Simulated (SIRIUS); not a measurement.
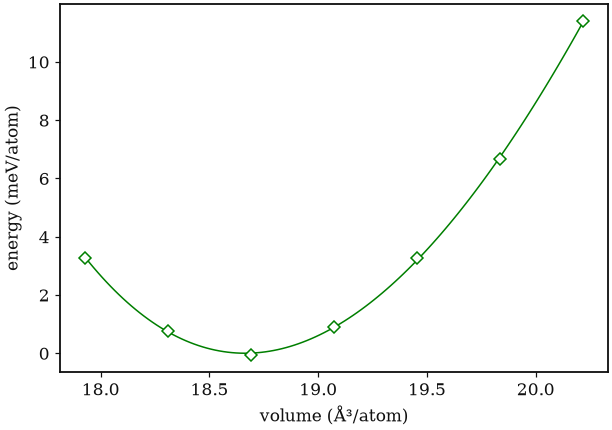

The figure shows the energy against volume for KF, space group Fm-3m (No. 225).

Cell as given: a = 3.779 Å, b = 3.779 Å, c = 3.779 Å, α = 60.00°, β = 60.00°, γ = 60.00°; 2 atoms.

Calculation (SIRIUS 7.12.0): all-electron LAPW DFT, no spin polarisation; energies at scaled volumes of the given cell, shape and fractions fixed, counted from the fit's minimum, third-order Birch-Murnaghan fit. Level: PBEsol.

```
         setting                                                              value
          k mesh                                                              9×9×9
     occupations                                                        Fermi–Dirac
  smearing width                                                            0.05 eV
      potentials                                               all electron FP LAPW
program settings  basis apw+lo standard, gk cutoff 4.48 1/bohr, pw cutoff 23 1/bohr
```

Q: How stiff is the solid, and where is its volume at rest?

A: A third-order Birch–Murnaghan fit gives V0 = 18.66 Å³/atom, B0 = 33.4 GPa and B′ = 5.4.

A run of the PBEsol equation of state behind this (2 atoms in its input) took 9.4 min on one thread of Arm Neoverse V2. The host was shared with other jobs, which can slow a run.
